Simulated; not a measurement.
# Single-point calculation, with input and output: MoS₂

The run: single-point calculation of MoS₂ (slab, 6 atoms in the cell). Method and program: DFT, revPBE, dispersion d3bj, plane waves, PAW, no spin polarisation.

The structure derives from an entry of the Crystallography Open Database. Figures and captions count atoms from 1; the log counts them from 0 in places.

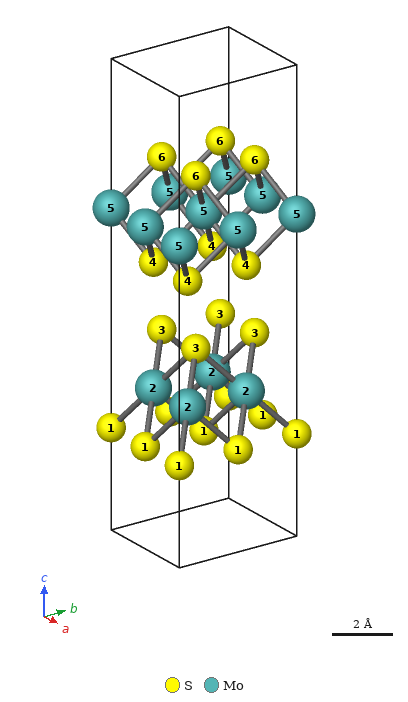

The input geometry (ball-and-stick view of the 2 × 2 repeat of the cell, with the vacuum cut short, seen slightly off an axis; atoms are numbered from 1 in the order of the input). An atom can appear more than once, as a periodic image. Near neighbours in the periodic cell (some may lie outside the picture): S has 3 Mo at 2.41 to 2.42 Å; Mo has 6 S at 2.41 to 2.42 Å.

### Input
```yaml
crystal:
  lattice:
    - [3.1356825285, 0.0, 0.0]
    - [-1.5678412643, 2.7155807279, 0.0]
    - [0.0, 0.0, 45.4667540098]
  atoms:
    - { symbol: S, position: [0.0, 0.0, 0.3997289307] }
    - { symbol: Mo, position: [0.6666666667, 0.3333333333, 0.4351252778] }
    - { symbol: S, position: [0.3333333333, 0.6666666667, 0.4702689534] }
    - { symbol: S, position: [0.6666666667, 0.3333333333, 0.529716226] }
    - { symbol: Mo, position: [0.0, 0.0, 0.5649139825] }
    - { symbol: S, position: [0.3333333333, 0.6666666667, 0.6002466297] }
  periodic: [true, true, false]
kpoints:
  mp_grid: { grid: [18, 18, 1] }
hamiltonian:
  xc: revpbe
  dispersion: d3bj
scf:
  occupations: { method: gaussian, width: 0.1 }
output:
  forces: true
  eigenvalues: true
  stress: true
```

Launch command:
```bash
dft run input.yaml --threads 2 --pin off --max-ram 5120MiB --backend cpu --events-out ev --progress --plain --runs-dir out
```

### Output
```
Engine: dft, aarch64-unknown-linux-gnu
Pseudopotentials: kind: paw
Pseudopotential: S, paw, valence charge 6, recommended cutoff 420 eV (normal), S.paw
Pseudopotential: Mo, paw, valence charge 14, recommended cutoff 420 eV (normal), Mo.paw
Functional definition: revPBE
  parameter kappa = 1.245
  parameter beta = 0.06672455060314922
  exchange = pbe_x(kappa = kappa, mu = beta*pi^2/3)
  correlation = pbe_c(beta = beta)
Crystal: 6 atoms, lattice volume = 387.158 Å³
Basis set: ecut = 420 eV, 7531 PW (Γ), exchange–correlation on 48×48×640 points (8 copies of the dense FFT grid, shifted against one another)
Bands: 32, of which v1, the nominal top of the filled ones, is band 26 counted from 1 (25 counted from 0)
Symmetry: 6 space group operations
Space group: P3m1 (ITA 156), of the structure as read, at distance tolerance 7.3e-5 Å
k-points: 37 of 324 (time reversal used)
Non-local potential: S, projectors of the file, l = 0: 2, l = 1: 2, l = 2: 2
Non-local potential: Mo, projectors of the file, l = 0: 3, l = 1: 2, l = 2: 2, l = 3: 1
PAW form: soft (Blöchl's): semilocal exchange-correlation on the pseudo side does not see the compensation charge
PAW frozen core: S, regenerated for the run's functional, and the local potential with it (the file was generated under x = pbe(κ = 0.804, μ = 0.2195149727645171), c = pbe(β = 0.06672455060314922))
PAW frozen core: Mo, regenerated for the run's functional, and the local potential with it (the file was generated under x = pbe(κ = 0.804, μ = 0.2195149727645171), c = pbe(β = 0.06672455060314922))
PAW one-centre angular grid: S, 110 points (default); XC on 64 Gauss nodes
PAW one-centre angular grid: Mo, 590 points (default); XC on 64 Gauss nodes
Initial density: superposition of atomic densities (neutral atoms: chi_scale 0, normalization atom), corrected by the library's trained network
Initial wavefunctions: pseudopotential atomic-orbital guess
Functional: x = revpbe(κ = 1.245, μ = 0.2195149727645171), c = pbe(β = 0.06672455060314922)
SCF iter   1: F=—  HF=-13548.224053 eV  |F-HF|=—  |Δ(HF+E_count)|=         —  Δρ=2.57e-3  dr2=6.02e-2  ethr=1.77e-3  ⟨swp⟩=14.7  Hψ=9156  notcnv=0
preconditioner: auto → LDOS  [metal: Δε(μ)=0.040 eV  Ē_g=7.449 eV  σ=0.100 eV  W_gap=0.22  n_scr=28 (ndim 8)  ℏωp=11.3 eV  f_vac=0.717  D(μ)=2.09/eV (n_scr^D=14)  β→1.0]
SCF iter   2: F=—  HF=-13548.227024 eV  |F-HF|=—  |Δ(HF+E_count)|=   2.97e-3  Δρ=1.13e-3  dr2=1.54e-2  ethr=1.16e-4  ⟨swp⟩=3.7  Hψ=3209  notcnv=0  defer=18
SCF iter   3: F=—  HF=-13548.224519 eV  |F-HF|=—  |Δ(HF+E_count)|=   2.50e-3  Δρ=2.86e-4  dr2=1.07e-3  ethr=2.96e-5  ⟨swp⟩=3.2  Hψ=2489  notcnv=0  defer=18
SCF iter   4: F=—  HF=-13548.224410 eV  |F-HF|=—  |Δ(HF+E_count)|=   1.09e-4  Δρ=8.36e-5  dr2=3.36e-5  ethr=2.06e-6  ⟨swp⟩=3.1  Hψ=2483  notcnv=0  defer=18
SCF iter   5: F=—  HF=-13548.224333 eV  |F-HF|=—  |Δ(HF+E_count)|=   7.74e-5  Δρ=2.76e-5  dr2=5.63e-6  ethr=6.45e-8  ⟨swp⟩=3.4  Hψ=2816  notcnv=0  defer=18
SCF iter   6: F=—  HF=-13548.224334 eV  |F-HF|=—  |Δ(HF+E_count)|=   1.12e-6  Δρ=6.13e-6  dr2=1.49e-7  ethr=1.08e-8  ⟨swp⟩=3.3  Hψ=2481  notcnv=0  defer=18
SCF iter   7: F=-13548.224334 eV  HF=-13548.224334 eV  |F-HF|=5.83e-8  |Δ(HF+E_count)|=   3.81e-7  Δρ=1.83e-6  dr2=1.82e-8  ethr=1.92e-10  ⟨swp⟩=14.8  Hψ=8096  notcnv=0
SCF 1 converged in 7 iterations: F = -13548.224334 eV  dr2 = 1.82e-8
  greatest PAW one-centre occupation: 0.998 electrons in one spin orbital (limit 2), on the Mo atom at site 1 (counted from 0), in its partial waves of l = 0
```

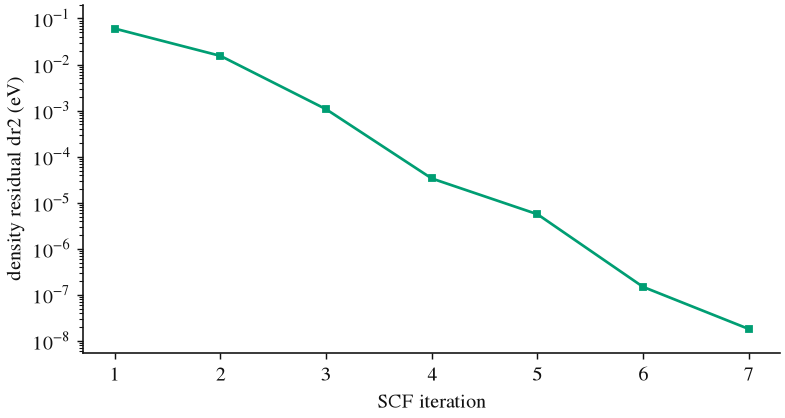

Convergence of the self-consistent field: density residual dr2 against the SCF iteration. The residual falls at every step.

```
SCF converged after 7 iterations
Free energy (F): -13548.224334 eV
Harris-Foulkes:  -13548.224334 eV  (|F-HF|=5.83e-8)
Internal energy: -13548.214316 eV  (E = F + TS)
E sigma→0 (E₀):  -13548.219325 eV
Entropy (-TS):   -0.010019 eV (-1.670 meV/atom)
Fermi energy:    -4.993784 eV
--- Per-component energies (eV) ---
  E_band       = -1149.667133
  E_kinetic    = 1312.137033
  E_local      = -224400.428794  (includes V_loc(G=0)·N_el)
  E_nonlocal   = 396.443193
  E_hartree    = 111328.136328
  E_xc         = -757.473116
  E_vxc        = -809.356648  (∫ρ·V_xc dr)
  E_paw        = -8822.064598  (= ΣΔE_a)
  E_vpaw       = -304.751304  (= ΣTr[D̂ρ^β])
  E_aug_tail   = 0.000093  (compensation charges beyond the density's cutoff)
  E_ewald      = 107399.875077
  E_disp       = -4.598297  (pairwise vdW)
  E_core_change = -0.241234  (= ΣΔE_core)
  E_smearing   = -0.010019  (= −TS)
  E_closure    = 0.000000  (closes the sum)
  Σ components = -13548.224334   (vs F -13548.224334, Δ=0.00e0)
--- Forces (eV/Å), atoms counted from 1 ---
  atom   1  S     -0.00000000     0.00000000     0.01904318
  atom   2  Mo     0.00000000     0.00000000     0.08629421
  atom   3  S      0.00000000     0.00000000     0.04070958
  atom   4  S     -0.00000000     0.00000000    -0.04032466
  atom   5  Mo    -0.00000000     0.00000000    -0.08557377
  atom   6  S     -0.00000000     0.00000000    -0.02013947
  max |Σ_I F_I| component: 9.08e-6 eV/Å
--- 2D stress c σ (N/m, compression-positive) ---
       -1.547242       0.000000       0.000000
       -0.000000      -1.547242      -0.000000
        0.000000       0.000000       0.000000
  P = ½ c Tr σ = -1.5472 N/m
--- Band table (eV; the first three rows and the last of 37) ---
  k-point 0: bands = ["-66.7804", "-66.7671", "-40.8634", "-40.8608", "-40.7200", "-40.7200", "-40.7004", "-40.7004", "-20.2014", "-19.8995", "-19.0653", "-18.6988", "-11.9605", "-11.1791", "-8.7578", "-8.7578", "-8.7318", "-8.7299", "-8.7299", "-7.4459", "-6.3304", "-5.8675", "-5.8675", "-5.8507", "-5.8507", "-5.3805", "-5.1499", "-5.1499", "-5.0378", "-5.0378", "-1.8655", "-1.8655"]
  k-point 1: bands = ["-66.7790", "-66.7658", "-40.8609", "-40.8583", "-40.7332", "-40.7230", "-40.7135", "-40.7034", "-20.1512", "-19.8489", "-19.0432", "-18.6828", "-11.8980", "-11.1164", "-9.2131", "-8.9304", "-8.7288", "-8.6995", "-8.2914", "-7.3302", "-6.3808", "-6.1960", "-6.0919", "-6.0899", "-6.0497", "-5.5623", "-4.9680", "-4.9448", "-4.8571", "-4.8461", "-2.0310", "-1.9012"]
  k-point 2: bands = ["-66.7751", "-66.7619", "-40.8534", "-40.8508", "-40.7708", "-40.7512", "-40.7316", "-40.7120", "-20.0037", "-19.7005", "-18.9782", "-18.6361", "-11.7185", "-10.9373", "-9.6744", "-9.2954", "-8.6558", "-8.6214", "-7.9623", "-7.2501", "-6.9115", "-6.8392", "-6.4508", "-6.3918", "-6.2406", "-5.7109", "-4.8654", "-4.6304", "-4.5767", "-4.5292", "-2.3489", "-2.2256"]
  k-point 36: bands = ["-66.7295", "-66.7163", "-41.0147", "-41.0141", "-40.9951", "-40.9941", "-40.7663", "-40.7639", "-17.8343", "-17.8335", "-17.7473", "-17.7123", "-10.8778", "-10.8720", "-10.7199", "-10.6673", "-10.6205", "-10.4822", "-9.3506", "-9.0062", "-8.9422", "-8.9134", "-8.8835", "-8.4883", "-4.7752", "-4.5794", "-4.5791", "-4.3393", "-3.9916", "-3.9789", "-1.9901", "-1.7882"]
```

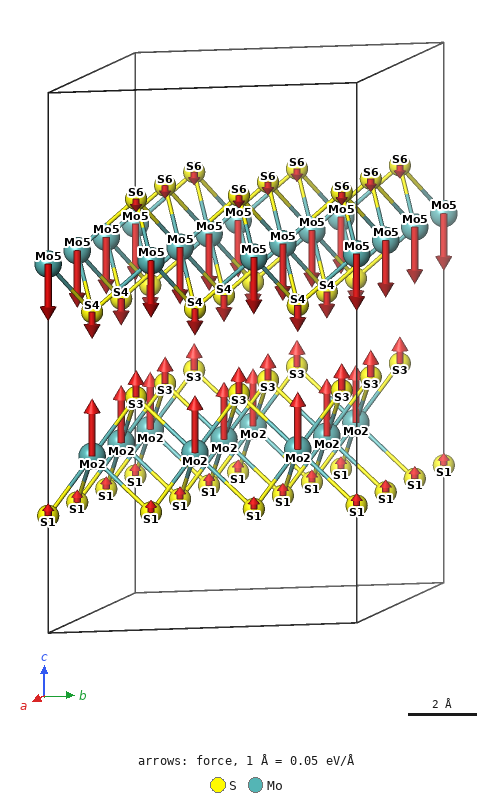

Forces on the atoms as red arrows (ball-and-stick view of the 3 × 3 repeat of the cell, with the vacuum cut short, seen slightly off an axis; atoms are numbered from 1 in the order of the input). The largest act on Mo2, Mo5 (0.09 eV/Å); S3, S4 (0.04 eV/Å). The geometry is not a stationary point of this energy.

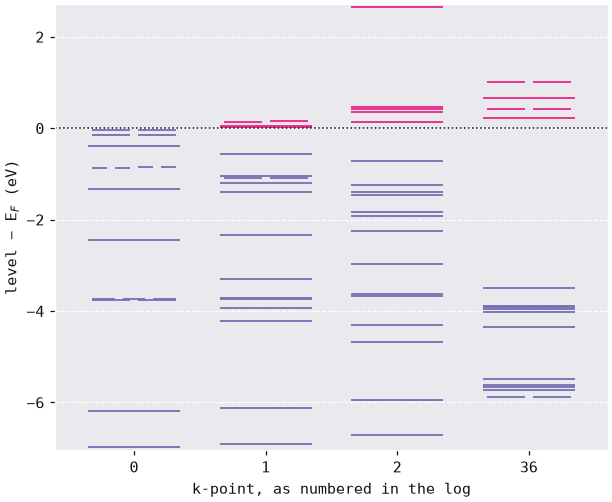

Kohn–Sham levels near the Fermi level (dotted) at the few k-points that the log prints; levels within 0.02 eV of each other stand side by side. The system is metallic on the full mesh.

### Results in brief

```tsv
quantity	value
outcome	converged
electrons treated	52
free energy	−13548.2243 eV
Fermi energy	−4.994 eV
gap on the k-point mesh	none (metallic)
largest force (length of the vector)	0.086 eV/Å
hardware	2 threads of Arm Neoverse V1, 24 GiB of memory available, shared host
wall time	24 s (CPU time 47 s)
peak memory	0.73 GiB
```

### Remarks

Settings chosen away from the usual ones: hamiltonian.xc set to revpbe (from pbe); basis.ecutwfc removed.
